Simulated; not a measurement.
# SrCoO3: exchange against strain, a fit and a prediction

How does one exchange coupling of SrCoO3 follow strain? One row of the series is withheld as a test of the fit.

Method: PBEsol with U = 3.5 eV on Co d; plane-wave spin-polarised DFT, collinear, PAW, exchange couplings from one run's states; PAW set soft_1.

### Step 1. Starting point

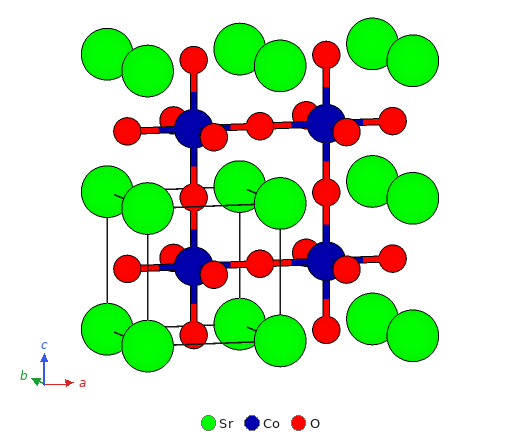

The starting structure, seen slightly off an axis (strontium green, cobalt blue, oxygen red). 2×1×2 cells are drawn. Some periodic images of atoms are drawn too.

### Step 2. The reference run

File input.yaml:

```yaml
crystal:
  lattice:
    - [3.8289, 0.0, 0.0]
    - [0.0, 3.8289, 0.0]
    - [0.0, 0.0, 3.8289]
  atoms:
    - { symbol: Sr, position: [0.0, 0.0, 0.0] }
    - { symbol: Co, position: [0.5, 0.5, 0.5], spin: 2.2 }
    - { symbol: O, position: [0.5, 0.5, 0.0] }
    - { symbol: O, position: [0.0, 0.5, 0.5] }
    - { symbol: O, position: [0.5, 0.0, 0.5] }
magnetization:
  spin_polarized: true
kpoints:
  mp_grid: { grid: [8, 8, 8] }
  band_path:
    path:
      - [0.0, 0.0, 0.0]
      - [0.0, 0.5, 0.0]
      - [0.5, 0.5, 0.0]
      - [0.0, 0.0, 0.0]
      - [0.5, 0.5, 0.5]
      - [0.0, 0.5, 0.0]
      - [0.5, 0.5, 0.5]
    npoints: 11
hamiltonian:
  xc: pbesol
  hubbard:
    sites: [{ species: Co, l: d, u_eff: 3.5, starting_ns: occupation_matrices }]
    projectors: ortho-atomic
  pseudopotentials: { kind: paw, paw: { folder: soft_1 }, xc_functional: pbe }
scf:
  occupations: { method: fermi_dirac, width: 0.05 }
  lower_state_search: "off"
output:
  write_bands: true
  eigenstates:
    nscf_kmesh: { grid: [8, 8, 8] }
    top_band: c46
    exchange_couplings: { magnetic: [{ species: Co }] }
checkpoint:
  read: ground.run
```

Run with:

```console
$ dft run input.yaml --threads 4 --pin off --max-ram 8192MiB --backend cpu --events-out ev --progress --plain --runs-dir out
```

Numbers of over 12 decimals in the logs are rounded to 6 here.

The program printed:

```text
[...]
k-point 0 ↑: bands = [... 19 lower, 8.6598, 8.7420, 8.7420, 9.4666, 9.4666, 9.4752, 15.7172, 15.7172, ... 2 higher]
  k-point 1 ↑: bands = [... 19 lower, 8.5614, 8.7064, 8.7593, 9.4334, 9.4426, 9.4551, 15.9896, 16.0043, ... 2 higher]
  k-point 2 ↑: bands = [... 19 lower, 8.2607, 8.7478, 8.8148, 9.3473, 9.4170, 9.5712, 16.6936, 16.7124, ... 2 higher]
  k-point 149 ↓: bands = [... 19 lower, 10.2577, 10.2591, 11.3171, 11.3175, 14.6238, 14.6239, 17.4095, 17.4095, ... 2 higher]
Occupation matrices written to <dir>
[key lines of the parts left out:]
SCF converged after 21 iterations
Magnetization: 2.8084 μB (23.9042 up, 21.0958 down)
Free energy (F): -10266.576995 eV
Fermi energy:    10.221571 eV
```

Run time: 5.6 min. Hardware: 4 threads of Arm Neoverse V1, shared host; peak memory 1.5 GiB.

The state is ferromagnetic, the couplings are taken by the formula for constrained moments, and E = −Σ J_ij e_i·e_j over ordered pairs of unit vectors. The series follows the Co–Co pairs at 3.83 Å that are the strongest in this run. The other runs scale the cell and the atoms with it by 1 + ε, without relaxing, and converge the same order anew.

### Step 3. The series

| strain ε (%) | J (meV) | mean-field temperature (K) | largest moment (μB) | cheapest rotation on the mesh | gap |
| --- | --- | --- | --- | --- | --- |
| -4 | 36.56 | 1471 | 2.01 | not negative | none |
| -2 | ? | ? | ? | ? | ? |
| 0 | 31.32 | 1246 | 2.22 | not negative | none |
| +2 | 26.55 | 1047 | 2.34 | not negative | none |
| +4 | 20.59 | 796 | 2.47 | not negative | none |

The cheapest rotation is the lowest energy of a small turn of the moments; a negative one marks a state that is not the lowest by its couplings. Wanted: J at strain ε = -2 %.

### Step 4. The fit

J is a net of several terms, and no law is assured; as a first guess try a power of the distance, |J| ∝ d^(−n), a straight line of ln|J| against ln(1 + ε): ln|J| = a + b ln(1 + ε), with n = −b.

| x = ln(1 + ε) | y = ln\|J\| | x − x̄ | y − ȳ | fit |
| --- | --- | --- | --- | --- |
| -0.04082 | 3.599 | -0.0454 | 0.262 | 3.648 |
| 0 | 3.444 | -0.00455 | 0.107 | 3.368 |
| 0.01980 | 3.279 | 0.0153 | -0.0577 | 3.232 |
| 0.03922 | 3.025 | 0.0347 | -0.312 | 3.099 |

With x̄ = 0.004550 and ȳ = 3.337, least squares gives b = Σ(x − x̄)(y − ȳ)/Σ(x − x̄)² = -6.853 and a = ȳ − b x̄ = 3.368. At x = -0.02020 the line gives y = 3.506, so J = 33.3 meV.

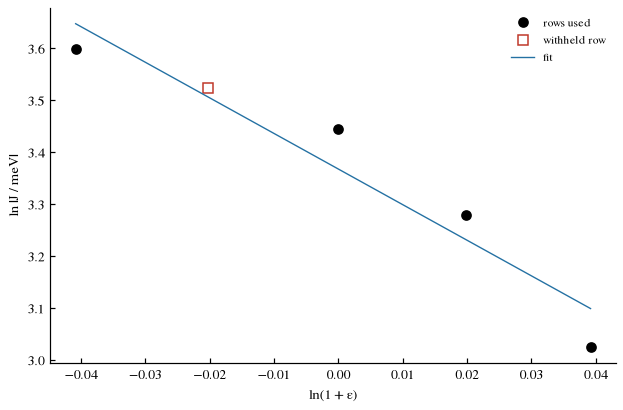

The straight-line fit, with the withheld run beside it.

### Step 5. Summary of results

```
J predicted by the fit                     : 33.3 meV
J of the withheld run                      : 33.9 meV
mean-field temperature of the withheld run : 1382 K
largest moment of the withheld run         : 2.10 μB
its cheapest rotation and gap              : not negative, none
```

**Reading.** The fit predicts 33.3 meV, and the withheld run gave 33.9 meV: a miss of 1.7 %. The line holds the rows used within 8 % of J. No exponent is read from so poor a fit. In 3 of the 5 runs the program gave no Tyablikov temperature (mean unsettled).

To bear in mind: Computed site moments are counted inside spheres whose size follows the cell. Atoms were strained with the cell and not relaxed. Temperatures are mean-field values for classical spins, which lie above the model's own transition. Against total energies, these couplings put the other orders at 102 meV («antiferro q=(0,0,1/2) +−», self-consistent 72), 221 meV («antiferro q=(0,1/2,1/2) +−», self-consistent 121) and 357 meV («antiferro q=(1/2,1/2,1/2) +−», self-consistent 219) a magnetic atom above «ferro +» (free energies at a smearing of 0.05 eV; pairs out to 10.8 Å, the last 1 Å of which moves the sums by up to 1.0e-4 meV; q in fractions of the reciprocal vectors of the smallest cell; some runs did not keep their typed orbital occupations). The cell is a database entry; whether it is the phase that this substance takes at low temperature was not checked, so the results belong to this structure alone. The program's own search for lower states was off in the run that this rests on. This state has no gap, for one spin at least. Whether the real crystal is a metal was not checked: correlation or a distortion that this level or cell lacks can open a gap in such compounds, and a U can create order in a metal.

[Logs and program files are shortened in this print: banners, set-up blocks, solver, clock and traceback lines can be left out without a mark of their own.]

[Logs are printed without paths, hosts, clocks, repeated set-up lines and the standing remarks that a program may print on its own settings, such as how far it seeks lower states.]

[Hosts, paths, dates, database ids (printed as entryN), source tags and the programs' standing remarks are cut or masked in the printed files.]

[Where a cell is said to come from a database of computed structures, the database is the Materials Project.]
